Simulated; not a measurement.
# Band structure of LiH

LiH, cubic, space group Fm3̄m (No. 225), a = 4.074 Å. The plot shows bands taken from a PBE calculation by the program (a plane-wave cutoff of 420 eV and 10 × 10 × 10 k-points). Dots are the computed points. Zero is the top of the valence band.

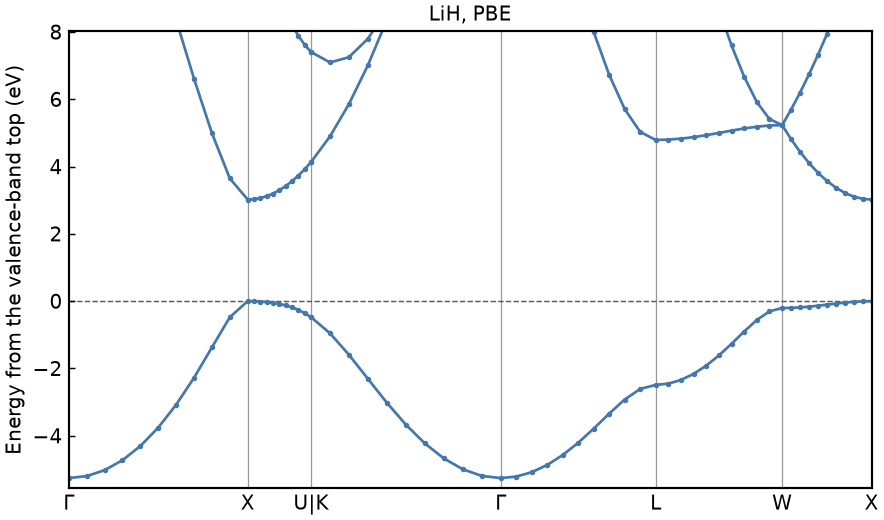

Both band edges lie at X on this path. The smallest gap on the path, 3.02 eV, is a vertical one to within 0.01 eV. The uppermost valence band stands alone and spans 5.3 eV. Gaps from PBE tend to fall short of measured ones, often by a third or more.

| point | highest filled (eV) | lowest empty (eV) | difference (eV) |
| --- | --- | --- | --- |
| Γ | −5.26 | 15.48 | 20.74 |
| X | 0.00 | 3.02 | 3.02 |
| U | −0.47 | 4.13 | 4.60 |
| K | −0.47 | 4.13 | 4.60 |
| L | −2.49 | 4.79 | 7.28 |
| W | −0.20 | 5.23 | 5.44 |

Some of these levels lie outside the frame of the plot.

The run (SCF and bands, PBE, LiH, 2 atoms, k-mesh 10×10×10, cutoff 420 eV) took 4.8 s on 1 × NVIDIA H100 80GB HBM3 (shared by up to 6 runs) with 3 threads of AMD EPYC 7R13 (Zen 3), shared host.
